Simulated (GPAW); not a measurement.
# Bands by layer and vacuum level of monolayer T-MgI2, part 2 of 2

Aim: the bands that angle-resolved photoemission would see on monolayer T-MgI2, and the vacuum level. Spin–orbit coupling is left out of the bands unless a step names it.

GPAW 26.7.0; DFT, PBEsol, PAW datasets of GPAW, plane waves, scalar-relativistic.

So far, gap on the k-mesh (eV): step 2 (relaxing the atoms) 3.61.

## (3) Bands by layer

The main run: bands along the zone's path, the DOS and the planar potential.

run.py reads:

```python
import json
import numpy as np
from ase import Atoms
from ase.parallel import paropen
from gpaw import GPAW, PW, FermiDirac, Mixer, MixerDif, setup_paths

setup_paths.insert(0, '.')
atoms = Atoms(['I', 'Mg', 'I'],
              cell=[[4.100402, -5e-06, 0.0], [-2.050205, 3.55105, 0.0], [0.0, 0.0, 18.44]],
              scaled_positions=[[0.333333, 0.666667, 0.59128], [0.0, 0.0, 0.5], [0.666667, 0.333333, 0.40872]],
              pbc=(True, True, True))
params = dict(mode=PW(420),
              xc='PBEsol',
              kpts={'size': (6, 6, 1), 'gamma': True},
              occupations=FermiDirac(0.02),
              nbands=-8,
              maxiter=200,
              txt='gs.txt',
              mixer=Mixer(0.05, 8, 80))
atoms.calc = calc = GPAW(**params)
atoms.get_potential_energy()
ef = calc.get_fermi_level()
nk, ns = len(calc.get_ibz_k_points()), calc.get_number_of_spins()
out = dict(free=atoms.get_potential_energy(force_consistent=True), ef=ef, nel=calc.get_number_of_electrons(), cell=atoms.cell[:], frac=atoms.get_scaled_positions(wrap=False),
           eig=[[calc.get_eigenvalues(k, s) for k in range(nk)] for s in range(ns)], forces=atoms.get_forces(apply_constraint=False))
out['v'] = calc.get_electrostatic_potential().mean(axis=(0, 1))
out['site_potential'] = calc.get_atomic_electrostatic_potentials()
dos = calc.dos(shift_fermi_level=False)
e = ef + np.arange(-30, 12, 0.05)
out['e'], out['dos'] = e - ef, dos.raw_dos(e, width=0.12)
kpts = [[0.333333, 0.333333, 0.0], [0.316667, 0.316667, 0.0], [0.3, 0.3, 0.0], [0.283333, 0.283333, 0.0], ..., [0.35, 0.3, 0.0]]  # list cut here
bands = calc.fixed_density(kpts=kpts, symmetry='off', txt='bands.txt', convergence={'bands': -2})
out['band_e'] = [[bands.get_eigenvalues(k, s) for k in range(len(kpts))] for s in range(ns)]
bands.write('bands.gpw', mode='all')
with paropen('out.json', 'w') as f:
    json.dump(out, f, default=lambda a: a.tolist())
```

The run is started by

```
> gpaw-setup -f PBEsol I > setup.log
> gpaw-setup -f PBEsol Mg > setup.log
> OMP_NUM_THREADS=1 mpirun -n 4 gpaw python run.py > run.log
```

Numbers of over 12 decimals in the logs are rounded to 6 here.

The program printed:

```text
__  _  _
 | _ |_)|_||  |
 |__||  | ||/\| - 26.7.0

units:  Angstrom and eV
cores:  4
OpenMP: True

Versions:

Paths:

Git-hashes:

OMP_NUM_THREADS: 1

Environment variables:
  GPAW_CPUPY:          False
  GPAW_DEBUG:          False
  GPAW_MPI_BACKEND:    cgpaw
  GPAW_MPI_OPTIONS:    None
  GPAW_NO_C_EXTENSION: False
  GPAW_NO_GPU_MPI:     False
  GPAW_TRACE:          False
  GPAW_USE_GPUS:       False

Input parameters:
  mode=PW(ecut=420.0),
  kpts=MonkhorstPack(size=(6, 6, 1), gamma=True),
  maxiter=200,
  mixer=Pulay(name='pulay', nmaxold=8, beta=0.05, weight=80, sigma=0.015, g_ss=None),
  nbands=-8,
  occupations=Occupations(name='fermi-dirac', width=0.02, fixmagmom=False),
  xc=XC(name='PBEsol')

Diagonalizing LCAO Hamiltonian
Converting LCAO to pw mode

         I

       Mg

             I

Atoms  # Å, Bohr magnetons
|   | symbol |         x |        y |         z |    initial magnetic moments |
|---|--------|-----------|----------|-----------|-----------------------------|
| 0 |      I | -0.000005 | 2.367366 | 10.903203 | ( 0.0000,  0.0000,  0.0000) |
| 1 |     Mg |  0.000000 | 0.000000 |  9.220000 | ( 0.0000,  0.0000,  0.0000) |
| 2 |      I |  2.050202 | 1.183679 |  7.536797 | ( 0.0000,  0.0000,  0.0000) |

Unit cell  # Å
| periodic |         x |         y |         z |   lengths |     angles |
|----------|-----------|-----------|-----------|-----------|------------|
|      yes |  4.100402 | -0.000005 |  0.000000 |  4.100402 |  90.000000 |
|      yes | -2.050205 |  3.551050 |  0.000000 |  4.100402 |  90.000000 |
|      yes |  0.000000 |  0.000000 | 18.440000 | 18.440000 | 120.000134 |

Number of symmetries: 2
Symmetry operations  # r_c * U_cc + t_c -> r_c
|   | kind |            matrix            |
|---|------|------------------------------|
| 0 |  E   |  1, 0, 0,  0, 1, 0,  0, 0, 1 |
| 1 |  i   | -1, 0, 0,  0,-1, 0,  0, 0,-1 |

BZ-sampling:
  Number of BZ points: 36
  Number of IBZ points: 20

  Monkhorst-Pack size: [6, 6, 1]
  Monkhorst-Pack shift: [0.083333, 0.083333, 0.0]

K-points  # in reciprocal-cell coordinates
|     |                                coordinates |     weight |
|-----|--------------------------------------------|------------|
|   0 | (  0.00000000,   0.00000000,   0.00000000) | 0.02777778 |
|   1 | (  0.00000000,   0.16666667,   0.00000000) | 0.05555556 |
|   2 | (  0.00000000,   0.33333333,   0.00000000) | 0.05555556 |
|   3 | (  0.00000000,   0.50000000,   0.00000000) | 0.02777778 |
|   4 | (  0.16666667,  -0.33333333,   0.00000000) | 0.05555556 |
|   5 | (  0.16666667,  -0.16666667,   0.00000000) | 0.05555556 |
|   6 | (  0.16666667,   0.00000000,   0.00000000) | 0.05555556 |
|   7 | (  0.16666667,   0.16666667,   0.00000000) | 0.05555556 |
|   8 | (  0.16666667,   0.33333333,   0.00000000) | 0.05555556 |
|   9 | (  0.16666667,   0.50000000,   0.00000000) | 0.05555556 |
| ... |                                            |            |
|  19 | (  0.50000000,   0.50000000,   0.00000000) | 0.02777778 |

Plane wave coefficients: 5272
Cutoff: 420.0 eV

Spin-components: 1 (collinear spins)
Bands:           20
Projectors:      15
Spin-degeneracy: 2
Datatype:        complex128

  Storage: CPU
  Wave functions: 33_184_000 bytes (8_296_000 per core)
  Projectors: 36_502_400 bytes (9_125_600 per core)

Parallelization:
  kpt:    4
  domain: 1
  band:   1

Density:
  Valence electrons: 24.0
  Components: 1
  Grid points: [20 20 90]
  Charge: 0.0  # |e|

Potential:
  Grid points: [20 20 90]

species:
  I:
    name:    Iodine
    Z:       53.0
    valence: 7
    core:    46
    charge:  0.0  # [|e|]
    compensation charges:
      type: gauss
      rc: 0.37  # [Å]
      lmax: 2
    cutoffs:
      filter: 2.06  # [Å]
      core: 2.90  # [Å]
    projectors
    | kind |    occ | energy [eV] | rcut [Å] |
    |------|--------|-------------|----------|
    |   5s |  2.000 |     -17.423 |    1.164 |
    |   5p |  5.000 |      -7.100 |    1.164 |
    |    s |        |       9.788 |    1.164 |
    |    p |        |      20.112 |    1.164 |
    |    d |        |       0.000 |    1.164 |

    Using partial waves for I as LCAO basis

  Mg:
    name:    Magnesium
    Z:       12.0
    valence: 10
    core:    2
    charge:  0.0  # [|e|]
    compensation charges:
      type: gauss
      rc: 0.33  # [Å]
      lmax: 2
    cutoffs:
      filter: 1.86  # [Å]
      core: 0.54  # [Å]
    projectors
    | kind |    occ | energy [eV] | rcut [Å] |
    |------|--------|-------------|----------|
    |   2s |  2.000 |     -79.588 |    1.090 |
    |   3s |  2.000 |      -4.679 |    1.090 |
    |   2p |  6.000 |     -46.550 |    1.085 |
    |   3p |  0.000 |      -1.306 |    1.085 |
    |    d |        |       0.000 |    1.037 |

    Using partial waves for Mg as LCAO basis

Reference energy: -392357.685898  # eV

eigensolver:
  PPCG
  Converge bands: occupied
  niter=2

density mixing:
  Pulay-Mixer
  Linear mixing parameters: 0.05
  Old densities: 8
  Fourier metric: weight=80, sigma=0.015

occupation numbers:
  Fermi-Dirac:
    width: 0.0200  # eV

poisson solver:
  ecut: 3360.0  # eV

xc functional:
  name: PBEsol with 2 nearest neighbor stencil

Initialization done in: 0.898 s

convergence criteria:
- Maximum [total energy] change in last 3 cyles: 0.0005 eV / valence electron
- Maximum integral of absolute [dens]ity change: 0.0001 electrons / valence electron
- Maximum integral of absolute [eigenst]ate change: 4e-08 eV^2 / valence electron
maximum number of iterations: 200

SCF iterations
|iter     |     time |      energy | eigst |  dens |
|---------|----------|-------------|-------|-------|
|iter:   1|       0s |   -8.532247 | -0.42 |       |
|iter:   2|       1s |   -8.518063 | -1.89 | -1.39 |
|iter:   3|       2s |   -8.440526 | -1.99 | -1.42 |
|iter:   4|       3s |   -8.439140 | -2.65 | -1.70 |
|iter:   5|       3s |   -8.438062c| -2.86 | -1.82 |
|iter:   6|       4s |   -8.437939c| -3.49 | -2.15 |
|iter:   7|       5s |   -8.437551c| -3.87 | -2.62 |
|iter:   8|       6s |   -8.437559c| -4.44 | -3.23 |
|iter:   9|       6s |   -8.437553c| -4.91 | -3.49 |
|iter:  10|       7s |   -8.437554c| -5.34 | -4.01c|
|iter:  11|       8s |   -8.437553c| -5.74 | -4.15c|
|iter:  12|       9s |   -8.437553c| -6.12 | -4.72c|
|iter:  13|       9s |   -8.437553c| -6.48 | -4.72c|
|iter:  14|      10s |   -8.437553c| -6.85 | -5.51c|
|iter:  15|      11s |   -8.437553c| -7.25 | -5.77c|
|iter:  16|      11s |   -8.437553c| -7.62c| -5.98c|

Converged in 16 steps
SCF loop duration: 11.569 s (0.723 s/step)
Energy contributions relative to reference atoms: (reference = -392357.685898)

Energy contributions:
  Kinetic:          12.522632
  Coulomb:         -11.246854
  Zero:             -0.073452
  External:          0.000000
  Xc:               -9.639879
  Entropy:           0.000000
  Spinorbit:         0.000000
  ----------------------------
  Free energy:      -8.437553
  Extrapolated:     -8.437553

dipole moment: (-2.943373, -5.098071, 0.000162)  # |e|*Ang

Fermi level: -0.763
Eigenvalues  # (at kpt = [0.000, 0.000, 0.000])
| band index |      eig [eV] | occ [0-2] |
|------------|---------------|-----------|
|          0 |       -77.928 |     2.000 |
|        ... |               |           |
|          4 |       -15.061 |     2.000 |
|          5 |       -14.524 |     2.000 |
|          6 |        -6.223 |     2.000 |
|          7 |        -3.848 |     2.000 |
|          8 |        -3.308 |     2.000 |
|          9 |        -3.308 |     2.000 |
|         10 |        -3.030 |     2.000 |
|         11 |        -3.030 |     2.000 |
|         12 |         1.061 |     0.000 |
|         13 |         1.833 |     0.000 |
|         14 |         2.955 |     0.000 |
|         15 |         3.061 |     0.000 |
|         16 |         3.765 |     0.000 |
|         17 |         3.765 |     0.000 |
|         18 |         3.912 |     0.000 |
|         19 |         5.243 |     0.000 |

Gap: 3.607 eV
Transition (v -> c):
  (s=0, k=0, n=11, [0.00, 0.00, 0.00]) -> (s=0, k=16, n=12, [0.50, 0.00, 0.00])
Direct/indirect transitions are different
Direct gap: 4.091 eV
Transition at: (s=0, k=0, n=11, [0.00, 0.00, 0.00])

Forces  # eV/Ang
|        x |        y |        z |
|----------|----------|----------|
|  0.00000 | -0.00000 | -0.01757 |  # I    0
|  0.00000 |  0.00000 |  0.00000 |  # Mg   1
| -0.00000 |  0.00000 |  0.01757 |  # I    2

Force computation time: 0.081  # s
```

The job ended after 36 s (4 MPI ranks of Arm Neoverse V1, shared host).

Numbers from this step:

```yaml
fermi_energy: -0.7634 eV
```

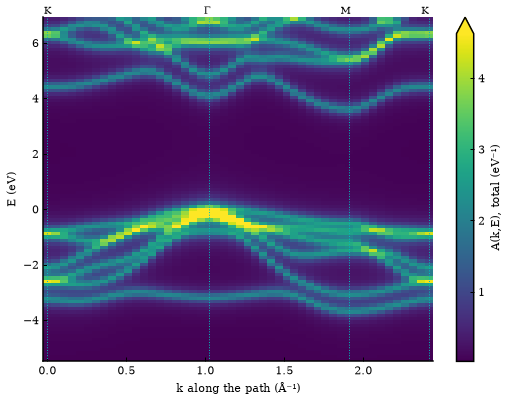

A(k,E), total over k along the path and E. Zero: valence-band maximum.

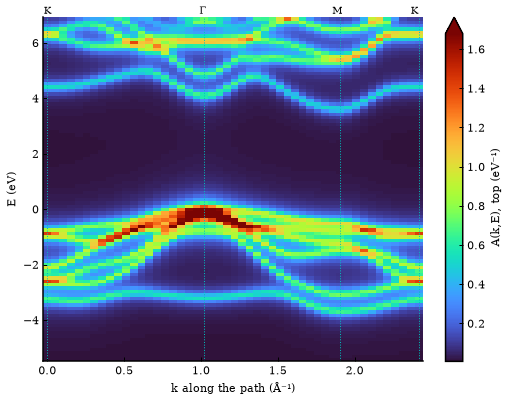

A(k,E), top over k along the path and E. Zero: valence-band maximum.

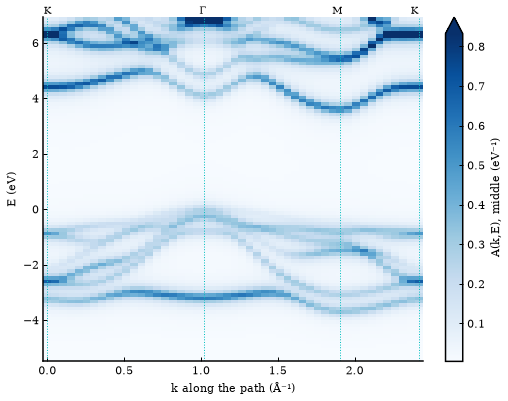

A(k,E), middle over k along the path and E. Zero: valence-band maximum.

Peaks of A(k,E) at the labelled points: for each region the eleven nearest the zero at most, each over 6 % of that point's highest, and the highest may be left out; weight and spread sum the levels within three half widths or 0.3 eV, so near peaks share levels. Peaks of the spectral function, the first 40 of 67 rows:

```csv
point,weight on,E (eV),A (1/eV),weight near the peak,rms spread of levels (eV)
K,total,-3.25,2.375,1,0
K,total,-2.59,4.56,2,0
K,total,-2.11,2.583,1,0
K,total,-0.89,4.319,2,0
K,total,4.41,2.158,1,0
K,total,6.31,4.279,2,0
K,top,-3.25,0.704,0.293,0
K,top,-2.59,1.438,0.625,0
K,top,-2.11,0.969,0.389,0
K,top,-0.89,1.434,0.664,0
K,top,4.41,0.538,0.248,0
K,top,6.31,1.165,0.544,0
K,middle,-3.25,0.364,0.155,0
K,middle,-2.59,0.685,0.311,0
K,middle,-0.89,0.494,0.229,0
K,middle,4.41,0.747,0.349,0
K,middle,6.31,1.24,0.583,0
Γ,total,-3.19,2.155,1,0
Γ,total,-0.81,2.584,1,0
Γ,total,-0.25,5.389,4,0.139
Γ,total,-0.01,5.329,4,0.139
Γ,total,4.09,2.248,1,0
Γ,total,4.87,2.302,1,0
Γ,total,6.05,3.977,2,0.053
Γ,total,6.79,4.422,2,0
Γ,top,-3.19,0.572,0.264,0
Γ,top,-0.81,0.835,0.313,0
Γ,top,-0.25,1.982,1.5,0.139
Γ,top,-0.01,2.022,1.5,0.139
Γ,top,4.09,0.68,0.303,0
Γ,top,4.87,0.698,0.305,0
Γ,top,6.05,1.16,0.587,0.052
Γ,top,6.79,0.87,0.384,0
Γ,middle,-3.19,0.607,0.285,0
Γ,middle,-0.81,0.242,0.1,0
Γ,middle,-0.27,0.36,0.232,0.136
Γ,middle,-0.03,0.278,0.232,0.136
Γ,middle,4.09,0.321,0.144,0
Γ,middle,4.87,0.27,0.117,0
Γ,middle,6.07,0.181,0.064,0.053
```

From the valence-band maximum. Planar mean, electrostatic potential against z:

```csv
z (Å),"planar mean, electrostatic potential (eV)"
0,6.33
1,6.33
2,6.33
3,6.33
4,6.33
5,6.30
6,5.77
7,-3.34
8,-6.32
9,-2.83
10,-0.780
11,-13.0
12,4.24
13,6.23
14,6.32
15,6.33
16,6.33
17,6.33
18,6.33
```

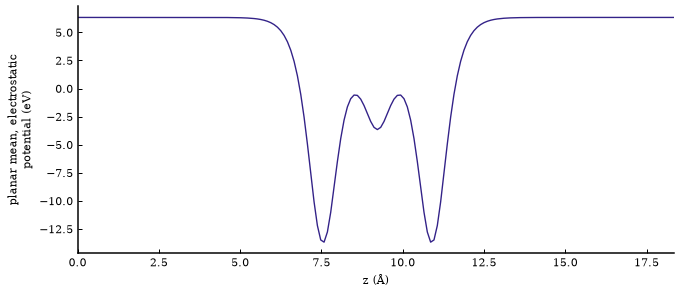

Planar mean, electrostatic potential, plotted against z.

The DOS has structure finer than the step of the table below, so its rows give means over 1 eV, whole bins alone (the curve runs from -13.3 to 6.62 eV). Peaks (eV: height): -11.3: 8.38, -3.1: 4.22, -1.5: 4.61, -0.7: 8.28, 4.3: 3.39, 5.4: 4.11, 5.9: 6.30.

Table of DOS by E, zero at the valence-band maximum; means over each step:

```csv
E (eV),DOS (states/eV/cell)
-12,1.02
-11,2.98
-10,0
-9,0
-8,0
-7,0
-6,0
-5,0
-4,0.297
-3,3.02
-2,2.37
-1,5.07
0,1.23
1,0
2,0
3,0.0236
4,1.27
5,1.52
6,3.67
```

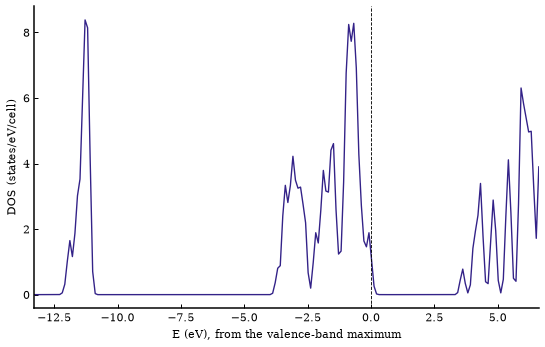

DOS against E.

Electrostatic potential energy averaged over the atom's compensation charge by atom:

```csv
atom,electrostatic potential energy averaged over the atom's compensation charge (eV)
I1,-142
Mg2,-58
I3,-142
```

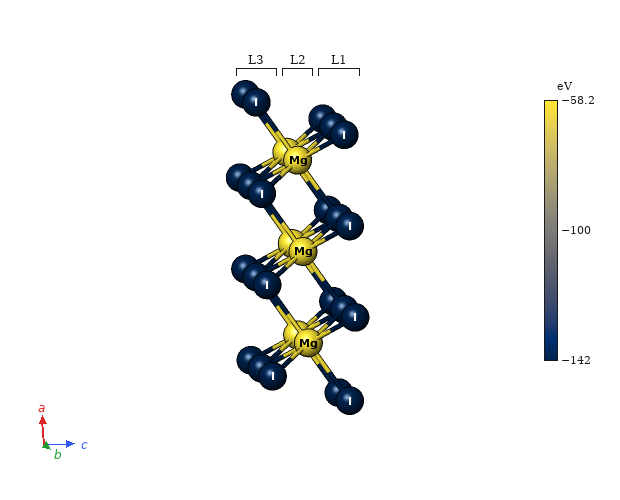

Atoms coloured by electrostatic potential energy averaged over the atom's compensation charge. 2×1×1 cells are drawn. Some periodic images of atoms are drawn too.

States with weight above 0.08 nearest the zero at K of the zone, within the window kept, -3.7 to 6.9 eV (levels that the program groups as degenerate share a row):

```csv
E (eV),"weight, total","weight, top","weight, middle"
-3.26,1.00,0.29,0.15
-2.59,2.00,0.62,0.31
-2.10,1.00,0.39,0.03
-0.89,2.00,0.66,0.23
4.41,1.00,0.25,0.35
6.32,2.00,0.54,0.58
```

States with weight above 0.08 nearest the zero at Γ of the zone, within the window kept, -3.7 to 6.9 eV (levels that the program groups as degenerate share a row):

```csv
E (eV),"weight, total","weight, top","weight, middle"
-3.19,1.00,0.26,0.28
-0.82,1.00,0.31,0.10
-0.28,2.00,0.73,0.14
0.00,2.00,0.77,0.09
4.09,1.00,0.30,0.14
4.86,1.00,0.30,0.12
5.99,1.00,0.24,0.03
6.09,1.00,0.35,0.03
6.79,2.00,0.38,0.66
```

States with weight above 0.08 nearest the zero at M of the zone, within the window kept, -3.7 to 6.9 eV (levels that the program groups as degenerate share a row):

```csv
E (eV),"weight, total","weight, top","weight, middle"
-3.68,1.00,0.30,0.16
-3.07,1.00,0.34,0.12
-1.51,1.00,0.31,0.16
-1.21,1.00,0.34,0.10
-0.83,1.00,0.31,0.14
-0.51,1.00,0.40,0.03
3.61,1.00,0.24,0.28
5.35,1.00,0.32,0.13
5.47,1.00,0.29,0.23
6.46,1.00,0.35,0.13
```

The largest force component on a free atom is 0.018 eV/Å, so the atoms are at rest for these settings too.

## (4) What came out

```json
{
 "ionisation potential": "6.33 eV",
 "electron affinity (Kohn–Sham)": "2.72 eV"
}
```

The valence top of monolayer T-MgI2 lies 6.33 eV below the vacuum and the lowest empty level 2.72 eV. The gap on the path is indirect, from Γ to M. Spin–orbit coupling is left out, which matters for the heavy atoms here. The affinity uses the Kohn–Sham gap, which is too small, so the true affinity is lower and the true ionisation potential usually higher.

[Logs are printed without paths, hosts, clocks, repeated set-up lines and the standing remarks that a program may print on its own settings, such as how far it seeks lower states.]

[Hosts, paths, dates, database ids (printed as entryN), source tags and the programs' standing remarks are cut or masked in the printed files.]

[Maps of the electrostatic potential energy from the unnamed code leave out the sawtooth potential of an applied field or a dipole correction, so their vacuum need not be flat; work functions include it.]
